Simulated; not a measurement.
# Run report: Ag$_{6}$N, geometry relaxation (part 1 of 2)

Ag$_{6}$N (slab, 7 atoms in the cell), computed with DFT PBEsol, scalar-relativistic, plane waves, PAW, no spin polarisation.

The structure derives from a Materials Project entry. The input holds or restrains some coordinates. It belongs to a series of runs on one base structure; here: N put at a top Ag site.

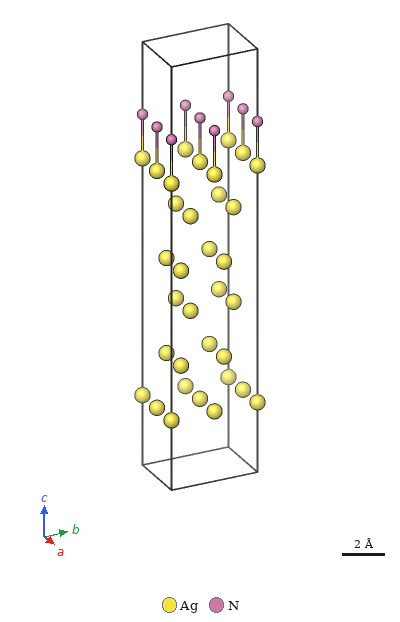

The structure as given in the input (ball-and-stick view of the 2 × 2 repeat of the cell, with the vacuum cut short, seen slightly off an axis). An atom can appear more than once, as a periodic image.

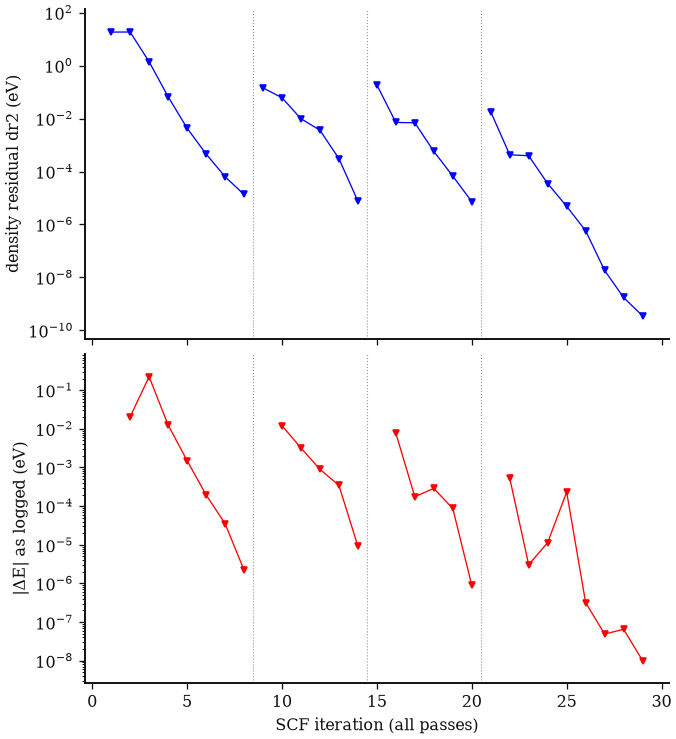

Convergence of the self-consistent field: density residual dr2 and size of the energy change against the SCF iteration. The dotted lines part the SCF passes of the relaxation: geometry steps, rejected trials and re-solves on a re-selected basis. The passes take 8, 6, 6 and 9 iterations.

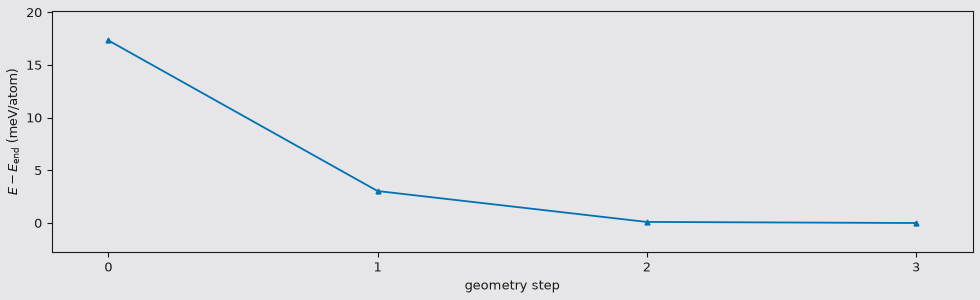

Progress of the restrained relaxation, step by step (the first geometry is step 0 here and step 1 in the log).

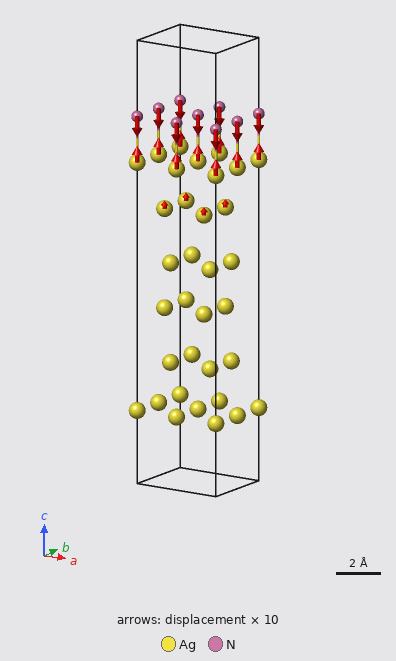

The starting structure with the displacements as red arrows, magnified 10 times (ball-and-stick view of the 2 × 2 repeat of the cell, with the vacuum cut short, seen slightly off an axis). The energy falls by 17.3 meV per atom in 3 geometry steps. Largest force component: 1.2 eV/Å at the start, 0.0035 eV/Å at the end. N7 moves most: 0.098 Å. By element the largest moves are N 0.098 Å, Ag 0.079 Å. The cell doesn't change. Distances before and after: Ag6–N7 2.160 → 1.983 Å. (Atoms are counted from 1 in the order of the input.)

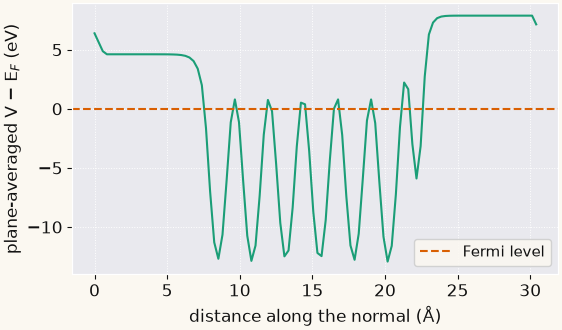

Plane average of the electrostatic potential energy of an electron across the cell, from the Fermi level. The vacuum level lies 7.88 eV above the Fermi level on the upper side and 4.61 eV on the lower.

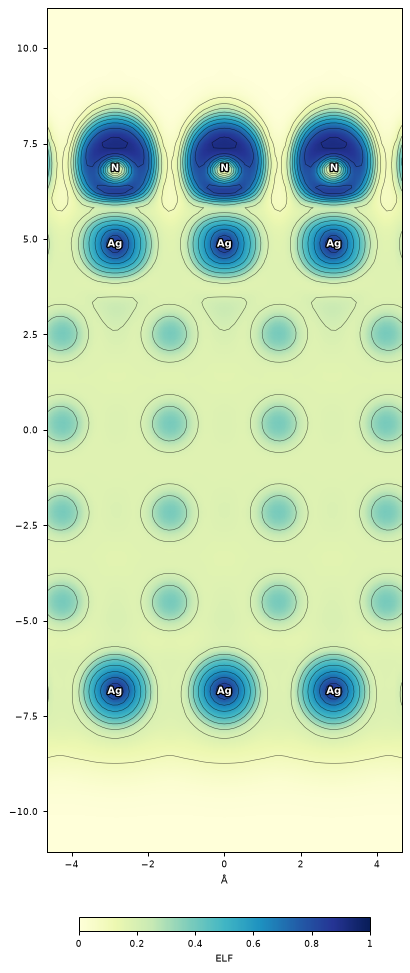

ELF on the (010) plane of the calculation cell, a cut from vacuum to vacuum. The section cuts through Ag and N sites. Ag–N (1.98 Å): the ELF is about 0.25 at the midpoint; no shared pair; the contact is polar. The strong features right at Ag lie inside the PAW spheres (semicore, d or f shells) and say nothing about bonding. The fields are those of the smooth PAW valence density.

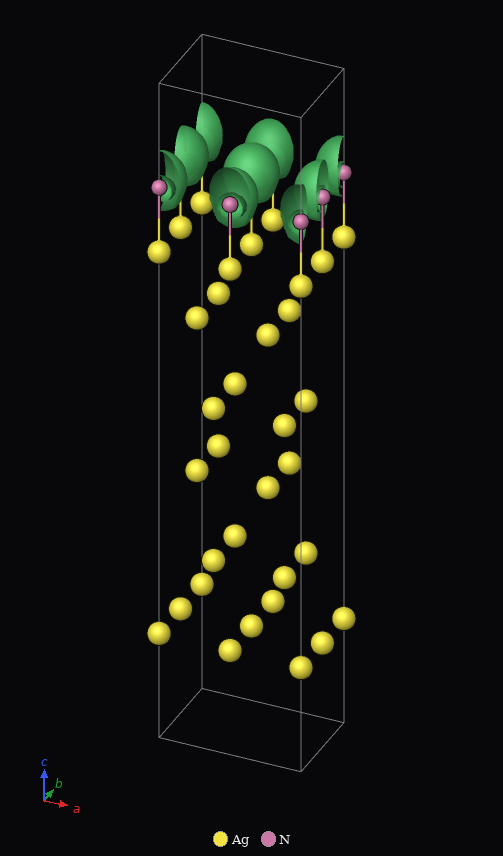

Isosurface of the ELF at 0.75 (green), seen slightly off an axis. Only the valence region is drawn (cores and ρ < 0.01 e/Å³ removed). Sticks mark near contacts. Profiles from the grid: Ag–N (1.98 Å): the ELF is about 0.25 at the midpoint (a polar contact without a shared pair, in a metal).

The input and output of the run follow.

### Input file
```yaml
crystal:
  lattice:
    - [2.8687411796, 0.0, 0.0]
    - [-1.4343705898, 2.4844027384, 0.0]
    - [0.0, 0.0, 30.6956359117]
  atoms:
    - { symbol: Ag, position: [0.0, 0.0, 0.276912328] }
    - { symbol: Ag, position: [0.6666666667, 0.3333333333, 0.3530789103] }
    - { symbol: Ag, position: [0.3333333333, 0.6666666667, 0.4292454927] }
    - { symbol: Ag, position: [0.6666666667, 0.3333333333, 0.5050781506] }
    - { symbol: Ag, position: [0.3333333333, 0.6666666667, 0.5807548467] }
    - { symbol: Ag, position: [0.0, 0.0, 0.6561292368] }
    - { symbol: "N", position: [0.0, 0.0, 0.726497546] }
basis:
  ecutwfc: 420
kpoints:
  mp_grid: { grid: [12, 12, 1] }
hamiltonian:
  xc: pbesol
scf:
  occupations: { method: gaussian, width: 0.1 }
output:
  forces: true
  eigenvalues: true
  write_density: true
  write_potential: true
  elf: true
  volumetric_format: npy
relax:
  adjacent_minimum: "off"
  f_tol: 0.03
  max_steps: 70
  constraints: [{ sites: [0, 1, 2] }]
efield:
  axis: 3
  dipole_correction: true
  ramp_width: 0.04
```

Launch command:
```bash
dft run input.yaml --threads 2 --pin off --max-ram 5120MiB --backend cpu --events-out ev --progress --plain --runs-dir out
```

### The program's output
```
Engine: dft, x86_64-unknown-linux-gnu
Pseudopotentials: kind: paw
Pseudopotential: Ag, paw, valence charge 19, recommended cutoff 420 eV (normal), Ag.paw
Pseudopotential: N, paw, valence charge 5, recommended cutoff 420 eV (normal), N.paw
Functional definition: PBEsol
  exchange = pbesol_x
  correlation = pbesol_c
Crystal: 7 atoms, lattice volume = 218.771 Å³
Basis set: ecut = 420 eV, 4279 PW (Γ), exchange–correlation on 40×40×432 points (8 copies of the dense FFT grid, shifted against one another)
Bands: 72, of which v1, the nominal top of the filled ones, is band 60 counted from 1 (59 counted from 0)
Symmetry: 6 space group operations
Space group: P3m1 (ITA 156), of the structure as read, at distance tolerance 6.0e-5 Å
k-points: 19 of 144 (time reversal used)
Non-local potential: Ag, projectors of the file, l = 0: 3, l = 1: 2, l = 2: 2, l = 3: 1
Non-local potential: N, projectors of the file, l = 0: 2, l = 1: 2, l = 2: 1
PAW form: soft (Blöchl's): semilocal exchange-correlation on the pseudo side does not see the compensation charge
PAW frozen core: Ag, regenerated for the run's functional, and the local potential with it (the file was generated under x = pbe(κ = 0.804, μ = 0.2195149727645171), c = pbe(β = 0.06672455060314922))
PAW frozen core: N, regenerated for the run's functional, and the local potential with it (the file was generated under x = pbe(κ = 0.804, μ = 0.2195149727645171), c = pbe(β = 0.06672455060314922))
PAW one-centre angular grid: Ag, 590 points (default); XC on 64 Gauss nodes
PAW one-centre angular grid: N, 110 points (default); XC on 64 Gauss nodes
Initial density: superposition of atomic densities (neutral atoms: chi_scale 0, normalization atom), corrected by the library's trained network
Initial wavefunctions: pseudopotential atomic-orbital guess
Functional: x = pbesol(κ = 0.804, μ = 0.12345679012345678), c = pbesol(β = 0.046)
SCF iter   1: F=—  HF=-45506.236938 eV  |F-HF|=—  |Δ(HF+E_count)|=         —  Δρ=2.19e-2  dr2=1.85e1  ethr=1.77e-3  p=-0.144 e·Å  D=-1.19e-1 V/Å  ΔV_dip=3.67 eV  dr2_dipole=1.24e1  V_vac-E_F(+/−)=7.92/4.25 eV  ⟨swp⟩=8.2  Hψ=5723  notcnv=0  defer=53
efield: sawtooth ramp at fractional position 0.9817 (placed from the atoms, in the widest stretch of the axis that holds none; the zero of the levels goes with the place), width 0.0400; the density the first Hamiltonian is built on has a dipole p = -0.144 e·Å; the dipole correction subtracts the counter field D = -1.19e-1 V/Å, which shifts the + side's vacuum level by +3.67 eV against the − side's; the planar-averaged density in the ramp window peaks in size at 4.5e-6 e/Å³
preconditioner: auto → LDOS  [metal: Δε(μ)=0.081 eV  Ē_g=9.638 eV  σ=0.100 eV  W_gap=0.40  n_scr=24 (ndim 8)  ℏωp=21.2 eV  f_vac=0.463  D(μ)=2.58/eV (n_scr^D=14)  β→1.0]
SCF iter   2: F=—  HF=-45506.257431 eV  |F-HF|=—  |Δ(HF+E_count)|=   2.05e-2  Δρ=2.14e-2  dr2=1.86e1  ethr=1.77e-3  p=-0.125 e·Å  D=-1.04e-1 V/Å  ΔV_dip=3.19 eV  dr2_dipole=1.02e1  V_vac-E_F(+/−)=7.72/4.54 eV  ⟨swp⟩=2.8  Hψ=2374  notcnv=0  defer=129
SCF iter   3: F=—  HF=-45506.033813 eV  |F-HF|=—  |Δ(HF+E_count)|=   2.24e-1  Δρ=5.42e-3  dr2=1.41e0  ethr=1.77e-3  p=-0.128 e·Å  D=-1.06e-1 V/Å  ΔV_dip=3.24 eV  dr2_dipole=8.42e-1  V_vac-E_F(+/−)=7.81/4.57 eV  ⟨swp⟩=1.8  Hψ=1512  notcnv=0  defer=104
SCF iter   4: F=—  HF=-45506.021134 eV  |F-HF|=—  |Δ(HF+E_count)|=   1.27e-2  Δρ=2.07e-3  dr2=6.73e-2  ethr=1.18e-3  p=-0.130 e·Å  D=-1.07e-1 V/Å  ΔV_dip=3.29 eV  dr2_dipole=4.13e-2  V_vac-E_F(+/−)=7.88/4.59 eV  ⟨swp⟩=1.4  Hψ=1369  notcnv=0  defer=111
SCF iter   5: F=—  HF=-45506.019623 eV  |F-HF|=—  |Δ(HF+E_count)|=   1.51e-3  Δρ=6.53e-4  dr2=4.37e-3  ethr=5.66e-5  p=-0.131 e·Å  D=-1.08e-1 V/Å  ΔV_dip=3.32 eV  dr2_dipole=1.54e-3  V_vac-E_F(+/−)=7.90/4.59 eV  ⟨swp⟩=1.8  Hψ=1541  notcnv=0  defer=105
SCF iter   6: F=—  HF=-45506.019426 eV  |F-HF|=—  |Δ(HF+E_count)|=   1.97e-4  Δρ=3.87e-4  dr2=4.64e-4  ethr=3.68e-6  p=-0.130 e·Å  D=-1.08e-1 V/Å  ΔV_dip=3.31 eV  dr2_dipole=2.13e-5  V_vac-E_F(+/−)=7.92/4.61 eV  ⟨swp⟩=2.1  Hψ=1842  notcnv=0  defer=104
SCF iter   7: F=—  HF=-45506.019391 eV  |F-HF|=—  |Δ(HF+E_count)|=   3.55e-5  Δρ=1.03e-4  dr2=6.42e-5  ethr=3.90e-7  p=-0.131 e·Å  D=-1.08e-1 V/Å  ΔV_dip=3.33 eV  dr2_dipole=2.22e-5  V_vac-E_F(+/−)=7.93/4.60 eV  ⟨swp⟩=2.0  Hψ=1931  notcnv=0  defer=104
SCF iter   8: F=-45506.019384 eV  HF=-45506.019393 eV  |F-HF|=8.57e-6  |Δ(HF+E_count)|=   2.24e-6  Δρ=4.66e-5  dr2=1.36e-5  ethr=1.89e-8  p=-0.131 e·Å  D=-1.08e-1 V/Å  ΔV_dip=3.33 eV  dr2_dipole=4.34e-7  V_vac-E_F(+/−)=7.93/4.60 eV  ⟨swp⟩=21.9  Hψ=15213  notcnv=0
SCF 1 converged in 8 iterations: F = -45506.019384 eV  dr2 = 1.36e-5
  greatest PAW one-centre occupation: 1.001 electrons in one spin orbital (limit 2), on the Ag atom at site 5 (counted from 0), in its partial waves of l = 0
relax step   1: F+E_penalty+E_count = -45506.01938422 eV  Δ(F+E_penalty+E_count) = +0.000e0 eV  max|allowed force component| = 1.229e0 eV/Å  Δτ_max = 0.0000 Å  (8 SCF iters, dr2 threshold 2.25e-5 eV, accepted)
Initial density: handed on by an earlier stage of this run
Initial wavefunctions: those handed on with the density
iter 1 solved again at ethr=1.46e-4 eV; its pass at ethr=3.10e-3 eV (dr2=1.74e-1 eV) is discarded
SCF iter   1: F=—  HF=-45506.136014 eV  |F-HF|=—  |Δ(HF+E_count)|=         —  Δρ=6.12e-3  dr2=1.45e-1  ethr=1.46e-4  p=-0.131 e·Å  D=-1.08e-1 V/Å  ΔV_dip=3.33 eV  dr2_dipole=5.01e-3  V_vac-E_F(+/−)=7.93/4.60 eV  ⟨swp⟩=1.2  Hψ=3989  notcnv=0  defer=119
efield: sawtooth ramp at fractional position 0.9817 (handed on by an earlier solve), width 0.0400; the density the first Hamiltonian is built on has a dipole p = -0.131 e·Å; the dipole correction subtracts the counter field D = -1.08e-1 V/Å, which shifts the + side's vacuum level by +3.33 eV against the − side's; the planar-averaged density in the ramp window peaks in size at 2.0e-6 e/Å³
preconditioner: auto → LDOS  [metal: Δε(μ)=0.029 eV  Ē_g=9.650 eV  σ=0.100 eV  W_gap=0.16  n_scr=24 (ndim 8)  ℏωp=21.2 eV  f_vac=0.463  D(μ)=4.45/eV (n_scr^D=18)  β→1.0]
SCF iter   2: F=—  HF=-45506.123936 eV  |F-HF|=—  |Δ(HF+E_count)|=   1.21e-2  Δρ=3.39e-3  dr2=6.15e-2  ethr=1.22e-4  p=-0.129 e·Å  D=-1.07e-1 V/Å  ΔV_dip=3.28 eV  dr2_dipole=8.76e-3  V_vac-E_F(+/−)=7.89/4.61 eV  ⟨swp⟩=2.0  Hψ=1986  notcnv=0  defer=119
SCF iter   3: F=—  HF=-45506.120730 eV  |F-HF|=—  |Δ(HF+E_count)|=   3.21e-3  Δρ=1.72e-3  dr2=9.93e-3  ethr=5.17e-5  p=-0.130 e·Å  D=-1.07e-1 V/Å  ΔV_dip=3.30 eV  dr2_dipole=1.05e-3  V_vac-E_F(+/−)=7.91/4.61 eV  ⟨swp⟩=2.0  Hψ=1933  notcnv=0  defer=119
SCF iter   4: F=—  HF=-45506.119832 eV  |F-HF|=—  |Δ(HF+E_count)|=   8.98e-4  Δρ=8.02e-4  dr2=3.64e-3  ethr=8.34e-6  p=-0.130 e·Å  D=-1.08e-1 V/Å  ΔV_dip=3.30 eV  dr2_dipole=1.22e-4  V_vac-E_F(+/−)=7.90/4.60 eV  ⟨swp⟩=2.4  Hψ=1958  notcnv=0  defer=119
SCF iter   5: F=—  HF=-45506.119486 eV  |F-HF|=—  |Δ(HF+E_count)|=   3.46e-4  Δρ=2.49e-4  dr2=3.09e-4  ethr=3.06e-6  p=-0.130 e·Å  D=-1.08e-1 V/Å  ΔV_dip=3.30 eV  dr2_dipole=2.06e-5  V_vac-E_F(+/−)=7.90/4.60 eV  ⟨swp⟩=2.0  Hψ=1769  notcnv=0  defer=119
SCF iter   6: F=-45506.119475 eV  HF=-45506.119477 eV  |F-HF|=1.53e-6  |Δ(HF+E_count)|=   9.24e-6  Δρ=4.78e-5  dr2=7.64e-6  ethr=7.93e-8  p=-0.130 e·Å  D=-1.08e-1 V/Å  ΔV_dip=3.30 eV  dr2_dipole=1.72e-7  V_vac-E_F(+/−)=7.90/4.60 eV  ⟨swp⟩=19.9  Hψ=14268  notcnv=0
SCF 2 converged in 6 iterations: F = -45506.119475 eV  dr2 = 7.64e-6
relax step   2: F+E_penalty+E_count = -45506.11947544 eV  Δ(F+E_penalty+E_count) = -1.001e-1 eV  max|allowed force component| = 5.872e-1 eV/Å  Δτ_max = 0.0920 Å  (6 SCF iters, dr2 threshold 9.44e-5 eV, accepted)
```

The PBEsol relaxation behind this (7 atoms in its input) took 60 s (wall time) on 2 threads of AMD EPYC 7R43 (Zen 3), with a peak memory of 0.67 GiB. The host was shared with other jobs. The program was a development build.
